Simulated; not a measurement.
# Free carriers and the phonons of GaAs (F-43m), part 2 of 2

Aim: how far do free carriers move the optical modes of GaAs (F-43m)?

DFT LDA, scalar-relativistic, plane waves, PAW; PAW set soft_1.

So far. Step 3 (Tight relaxation): The forces vanish by symmetry and the pressure is 0.003 GPa, within the tolerances set. The cell now holds 21.99 Å³/atom. Step 4 (Ground state of a member: no carriers): The forces vanish by symmetry.

**5. Zone-centre modes of the member: no carriers**

The force constants come from the linear response of the density to a displacement.

The zone-centre modes follow for no carriers.

File input.yaml:

```yaml
crystal:
  lattice:
    - [0.0, 2.8015629883, 2.8015629883]
    - [2.8015629883, 0.0, 2.8015629883]
    - [2.8015629883, 2.8015629883, 0.0]
  atoms:
    - { symbol: Ga, position: [0.0, 0.0, 0.0] }
    - { symbol: As, position: [0.75, 0.75, 0.75] }
kpoints:
  mp_grid: { grid: [30, 30, 30] }
hamiltonian:
  xc: lda
  pseudopotentials: { kind: paw, paw: { folder: soft_1 }, xc_functional: pbe }
scf:
  occupations: { method: fermi_dirac, width: 0.03 }
output:
  eigenvalues: true
phonons:
  method: dfpt
```

The run is started by

```sh
$ dft run input.yaml --threads 8 --pin off --max-ram 16384MiB --backend cpu --events-out ev --progress --plain --runs-dir out
```

Numbers of over 12 decimals in the logs are rounded to 6 here.

Log:

```text
zone centre: on kpoints.mp_grid the ground state, and the responses unless they are solved on pairs of k-points, stand on 1992 of the mesh's 27000 k-points, reduced under 8 symmetry operations, with k and −k counted as one. Each operation leaves every solved displacement unchanged or reverses it
[...]
Crystal: 2 atoms, lattice volume = 43.978 Å³
Basis set: ecut = 420 eV, 869 PW (Γ), exchange–correlation on 54×54×54 points (8 copies of the dense FFT grid, shifted against one another)
Bands: 18, of which v1, the nominal top of the filled ones, is band 14 counted from 1 (13 counted from 0)
Symmetry: 24 space group operations
k-points: 1992 of 27000 (irreducible under 8 space group operations, time reversal used)
[...]
SCF iter   1: F=—  HF=-8481.461311 eV  |F-HF|=—  |Δ(HF+E_count)|=         —  Δρ=4.25e-2  dr2=4.98e-1  ethr=3.10e-3  ⟨swp⟩=5.9  Hψ=175623  notcnv=0
[...]
SCF iter  10: F=-8481.307526 eV  HF=-8481.307526 eV  |F-HF|=1.82e-12  |Δ(HF+E_count)|=    0.00e0  Δρ=2.74e-8  dr2=2.73e-13  ethr=1.00e-12  ⟨swp⟩=5.2  Hψ=157200  notcnv=0
SCF 1 converged in 10 iterations: F = -8481.307526 eV  dr2 = 2.73e-13
[...]
DFPT response loops at Γ: preconditioner auto → Kerker (q_TF=auto, 2.531 Å⁻¹) (partly filled bands, converged f_vac=0.067); β = 1.00, the filter's whole step (`scf.mixing.beta` (0.50) is not read by the response loops under this deck's `scf.mixing.preconditioner`; to damp them name `kerker` or `kerker_dos`, under which they read `scf.mixing.beta`, and type it under 1.00, their step now; both keys bind the ground state too); Broyden in place of MSR1
SCF converged after 10 iterations
Free energy (F): -8481.307526 eV
[...]
Internal energy: -8481.307526 eV  (E = F + TS)
E sigma→0 (E₀):  -8481.307526 eV
Entropy (-TS):   -0.000000 eV (-0.000 meV/atom)
Fermi energy:    8.268504 eV
[...]
--- Band table (eV; the first three rows and the last of 1992) ---
  k-point 0: bands = [... 10 lower, -5.0044, 7.9731, 7.9731, 7.9731, 8.4642, 11.6703, 11.6703, 11.6703]
  k-point 1: bands = [... 10 lower, -4.9907, 7.5983, 7.9529, 7.9529, 8.7807, 11.6860, 11.7001, 11.7001]
  k-point 2: bands = [... 10 lower, -4.9498, 7.0232, 7.8949, 7.8949, 9.1692, 11.7547, 11.7854, 11.7854]
  k-point 1991: bands = [... 10 lower, -2.3319, 1.1724, 4.2992, 4.4876, 12.4626, 12.5360, 13.5398, 14.0542]
--- Phonons (Γ-DFPT): 2 representative perturbations + reference, on 1992 of 27000 k-points (Σ response iterations 6) ---
  k mesh reduced under 8 symmetry operations, with k and −k counted as one. Each operation leaves every solved displacement unchanged or reverses it
  ASR residual: 1.699e-5 → 0.000e0 eV/Å²; symmetrization residual: 1.534e-6 eV/Å²
  ASR residual per site (eV/Å²): 1.70e-5 1.40e-5
  Γ frequencies (cm⁻¹): 0.00 0.00 0.00 268.71 268.71 268.71
  non-analytic LO–TO correction: not included (Born effective charges unavailable; polar crystals: no LO–TO splitting at Γ)
```

Run time: 74 s. Hardware: 8 threads of AMD EPYC 7B13 (Zen 3), shared host; peak memory 4.6 GiB; 8.3 min of CPU time.

Numbers from this step:

```yaml
sum_rule_residual_before_enforcement: 1.70e-5 eV/Å²
point_group: -43m
highest_optical_mode_at_the_zone_centre_no_lo_to_term: 268.7 cm⁻¹
lowest_optical_zone_centre_mode: 268.7 cm⁻¹
```

Without the LO-TO term. Patterns of degenerate modes are one choice out of their space. Modes at Γ, with each element's share of the kinetic energy:

```
mode  frequency (cm⁻¹)  symmetry  Ga %  As %
   1               0.0  acoustic    48    52
   2               0.0  acoustic    48    52
   3               0.0  acoustic    48    52
   4             268.7        T2    52    48
   5             268.7        T2    52    48
   6             268.7        T2    52    48
```

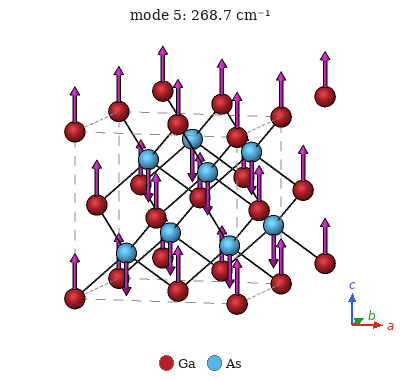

Displacement patterns of mode 5 at Γ; arrows are exaggerated. Bonds to atoms that aren't drawn are left out. 1×2×1 conventional cells are drawn. Some periodic images of atoms are drawn too.

The optical mode without the LO-TO term lies at 268.7 cm⁻¹.

**6. Ground state of a member: 15 × 10²⁰ electrons per cm³**

The cell of the neutral crystal is kept with 15 × 10²⁰ electrons per cm³, balanced by a uniform background. The bands are sampled on 30×30×30 points with Fermi-Dirac filling of 0.03 eV.

input.yaml: that of step 5 with these lines changed.

```diff
@@ -8,2 +8,3 @@
     - { symbol: As, position: [0.75, 0.75, 0.75] }
+total_charge: -0.065966
 kpoints:
@@ -16,4 +17,4 @@
 output:
+  forces: true
+  stress: true
   eigenvalues: true
-phonons:
-  method: dfpt
```

Log:

```text
[...]
Crystal: 2 atoms, lattice volume = 43.978 Å³
Basis set: ecut = 420 eV, 869 PW (Γ)
Bands: 19, of which v1, the nominal top of the filled ones, is band 14 counted from 1 (13 counted from 0)
Symmetry: 24 space group operations
[...]
k-points: 752 of 27000 (time reversal used)
[...]
k-point 0: bands = [... 10 lower, -5.0146, 7.9649, 7.9649, 7.9649, 8.4576, 11.6532, 11.6532, 11.6532, ... 1 higher]
  k-point 1: bands = [... 10 lower, -5.0009, 7.5904, 7.9446, 7.9446, 8.7736, 11.6685, 11.6831, 11.6831, ... 1 higher]
  k-point 2: bands = [... 10 lower, -4.9600, 7.0152, 7.8864, 7.8864, 9.1614, 11.7367, 11.7685, 11.7685, ... 1 higher]
  k-point 751: bands = [... 10 lower, -2.3367, 1.1653, 4.2796, 4.4684, 12.4339, 12.5235, 13.5191, 14.0254, ... 1 higher]
[key lines of the parts left out:]
SCF converged after 9 iterations
Free energy (F): -8480.699981 eV
Fermi energy:    9.352023 eV
P = ⅓ Tr σ = 0.3380 GPa (3.380 kbar)
```

Wall time 7 s (8 threads); peak memory 0.98 GiB.

The forces vanish by symmetry.

**7. Modes of this member: 15 × 10²⁰ electrons per cm³**

The zone-centre modes follow for 15 × 10²⁰ electrons per cm³.

input.yaml: that of step 6 with these lines changed.

```diff
@@ -17,4 +17,4 @@
 output:
-  forces: true
-  stress: true
   eigenvalues: true
+phonons:
+  method: dfpt
```

Log:

```text
[...]
Crystal: 2 atoms, lattice volume = 43.978 Å³
Basis set: ecut = 420 eV, 869 PW (Γ), exchange–correlation on 54×54×54 points (8 copies of the dense FFT grid, shifted against one another)
Bands: 19, of which v1, the nominal top of the filled ones, is band 14 counted from 1 (13 counted from 0)
Symmetry: 24 space group operations
k-points: 1992 of 27000 (irreducible under 8 space group operations, time reversal used)
[...]
k-point 2: bands = [... 10 lower, -4.9599, 7.0152, 7.8864, 7.8864, 9.1615, 11.7367, 11.7686, 11.7686, ... 1 higher]
  k-point 1991: bands = [... 10 lower, -2.3367, 1.1653, 4.2796, 4.4684, 12.4339, 12.5235, 13.5191, 14.0255, ... 1 higher]
[...]
ASR residual: 4.367e-5 → 0.000e0 eV/Å²; symmetrization residual: 4.436e-6 eV/Å²
  ASR residual per site (eV/Å²): 4.37e-5 5.83e-6
  Γ frequencies (cm⁻¹): 0.00 0.00 0.00 261.16 261.16 261.16
[...]
[key lines of the parts left out:]
SCF converged after 13 iterations
Free energy (F): -8480.699982 eV
Fermi energy:    9.352052 eV
```

Wall time 74 s (8 threads); peak memory 4.7 GiB; 8.3 min of CPU time.

Numbers from this step:

| Property | Result |
| --- | --- |
| sum-rule residual before enforcement | 4.37e-5 eV/Å² |
| highest optical mode at the zone centre (no LO-TO term) | 261.2 cm⁻¹ |
| lowest optical zone-centre mode | 261.2 cm⁻¹ |

Without the LO-TO term. Patterns of degenerate modes are one choice out of their space. The modes at Γ (shares of kinetic energy by element, %):

```
mode  frequency (cm⁻¹)  symmetry  Ga %  As %
   1               0.0  acoustic    48    52
   2               0.0  acoustic    48    52
   3               0.0  acoustic    48    52
   4             261.2        T2    52    48
   5             261.2        T2    52    48
   6             261.2        T2    52    48
```

The optical mode without the LO-TO term lies at 261.2 cm⁻¹.

For the highest optical mode at the zone centre (no LO-TO term), step 5 gave 269 cm⁻¹; this run, with carriers 15 × 10²⁰ cm⁻³, gives 261 cm⁻¹ (-3 %).

**8. A check on a coarser mesh: 2 × 10²⁰ electrons per cm³**

To see what the mesh is worth, the run for 2 × 10²⁰ electrons per cm³ is repeated on 24×24×24 points.

input.yaml: that of step 7 with these lines changed.

```diff
@@ -8,5 +8,5 @@
     - { symbol: As, position: [0.75, 0.75, 0.75] }
-total_charge: -0.065966
+total_charge: -0.008796
 kpoints:
-  mp_grid: { grid: [30, 30, 30] }
+  mp_grid: { grid: [24, 24, 24] }
 hamiltonian:
```

Log:

```text
[...]
Crystal: 2 atoms, lattice volume = 43.978 Å³
Basis set: ecut = 420 eV, 869 PW (Γ), exchange–correlation on 54×54×54 points (8 copies of the dense FFT grid, shifted against one another)
Bands: 19, of which v1, the nominal top of the filled ones, is band 14 counted from 1 (13 counted from 0)
Symmetry: 24 space group operations
k-points: 1063 of 13824 (irreducible under 8 space group operations, time reversal used)
[...]
k-point 2: bands = [... 10 lower, -4.9197, 6.7213, 7.8537, 7.8537, 9.3217, 11.8223, 11.8438, 11.8438, ... 1 higher]
  k-point 1062: bands = [... 10 lower, -2.3306, 1.1748, 4.2887, 4.4794, 12.6241, 12.6363, 13.3621, 13.9413, ... 1 higher]
[...]
ASR residual: 1.573e-5 → 0.000e0 eV/Å²; symmetrization residual: 3.780e-6 eV/Å²
  ASR residual per site (eV/Å²): 1.57e-5 9.51e-6
  Γ frequencies (cm⁻¹): 0.00 0.00 0.00 266.91 266.91 266.91
[...]
[key lines of the parts left out:]
SCF converged after 10 iterations
Free energy (F): -8481.228657 eV
Fermi energy:    9.071683 eV
```

The job ended after 38 s (8 threads; peak memory 2.7 GiB; 4.4 min of CPU time).

This step gave:

```yaml
sum_rule_residual_before_enforcement: 1.57e-5 eV/Å²
highest_optical_mode_at_the_zone_centre_no_lo_to_term: 266.9 cm⁻¹
lowest_optical_zone_centre_mode: 266.9 cm⁻¹
```

The highest mode comes at 266.9 cm⁻¹, against 266.7 cm⁻¹ on 30×30×30 points.

**9. A check on a coarser mesh: 10 × 10²⁰ electrons per cm³**

To see what the mesh is worth, the run for 10 × 10²⁰ electrons per cm³ is repeated on 24×24×24 points.

input.yaml: that of step 8 with these lines changed.

```diff
@@ -8,3 +8,3 @@
     - { symbol: As, position: [0.75, 0.75, 0.75] }
-total_charge: -0.008796
+total_charge: -0.043978
 kpoints:
```

Log:

```text
[...]
Crystal: 2 atoms, lattice volume = 43.978 Å³
Basis set: ecut = 420 eV, 869 PW (Γ), exchange–correlation on 54×54×54 points (8 copies of the dense FFT grid, shifted against one another)
Bands: 19, of which v1, the nominal top of the filled ones, is band 14 counted from 1 (13 counted from 0)
Symmetry: 24 space group operations
k-points: 1063 of 13824 (irreducible under 8 space group operations, time reversal used)
[...]
k-point 2: bands = [... 10 lower, -4.9246, 6.7175, 7.8498, 7.8498, 9.3179, 11.8129, 11.8353, 11.8353, ... 1 higher]
  k-point 1062: bands = [... 10 lower, -2.3325, 1.1715, 4.2786, 4.4695, 12.6085, 12.6310, 13.3521, 13.9254, ... 1 higher]
[...]
ASR residual: 2.264e-5 → 0.000e0 eV/Å²; symmetrization residual: 4.028e-6 eV/Å²
  ASR residual per site (eV/Å²): 2.26e-5 1.62e-5
  Γ frequencies (cm⁻¹): 0.00 0.00 0.00 265.37 265.37 265.37
[...]
[key lines of the parts left out:]
SCF converged after 13 iterations
Free energy (F): -8480.905272 eV
Fermi energy:    9.290496 eV
```

Wall time 40 s (8 threads); peak memory 2.7 GiB; 4.6 min of CPU time.

Numbers from this step:

* sum-rule residual before enforcement: 2.26e-5 eV/Å²
* highest optical mode at the zone centre (no LO-TO term): 265.4 cm⁻¹
* lowest optical zone-centre mode: 265.4 cm⁻¹

The highest mode comes at 265.4 cm⁻¹, against 263.9 cm⁻¹ on 30×30×30 points.

**10. The series together**

The members are set side by side, also those not shown above.

Electrons count positive and holes negative; without the LO-TO term; modes are tracked from the neutral crystal by their patterns, and those within 0.3 cm⁻¹ of each other stand once; the cell of the neutral crystal is kept and the atoms are relaxed where symmetry leaves them free; all runs use 30×30×30 k points and Fermi-Dirac smearing of 0.03 eV. Optical modes along the series:

```
carriers (10²⁰ cm⁻³)  mode 4 T2 (cm⁻¹)
                   0             268.7
                   1             267.6
                   2             266.7
                   4               267
                   6             266.4
                  10             263.9
                  15             261.2
```

**11. Outcome**

```json
{"members": "7", "mode": "mode 4 T2", "its frequency without carriers": "268.71 cm⁻¹", "its frequency at 15 × 10²⁰ cm⁻³": "261.16 cm⁻¹"}
```

What this shows: At 15 × 10²⁰ electrons per cm³ the optical mode has moved by -7.55 cm⁻¹ from 268.71 cm⁻¹. At 2 and 10 × 10²⁰ cm⁻³ the coarser mesh moves the optical modes by up to 1.46 cm⁻¹, a measure of the error left by the mesh there. The response is adiabatic: the carriers follow the ions at once. Where they cannot, as for a zone-centre mode faster than their scattering, measured shifts differ, and line shapes are not given here. The background stands for dopants without their size, scattering or local bonds, and the cell is that of the neutral crystal, although carriers also change the volume at rest, which would shift the modes as well. In a polar crystal the carriers also screen the field of the longitudinal modes, often the largest effect; only modes without that field are treated here. These are harmonic frequencies of a static lattice, with warm electrons: anharmonic shifts, linewidths and thermal expansion are left out. The PAW files were made for PBE; the program adapts parts of them to the functional of the run, but their partial waves stay those of PBE, an approximation that was not tested in this session. Only the zone centre was solved, so an instability at another wavevector cannot show here.

[Logs are printed without paths, hosts, clocks, repeated set-up lines and the standing remarks that a program may print on its own settings, such as how far it seeks lower states.]

[Hosts, paths, dates, database ids (printed as entryN), source tags and the programs' standing remarks are cut or masked in the printed files.]
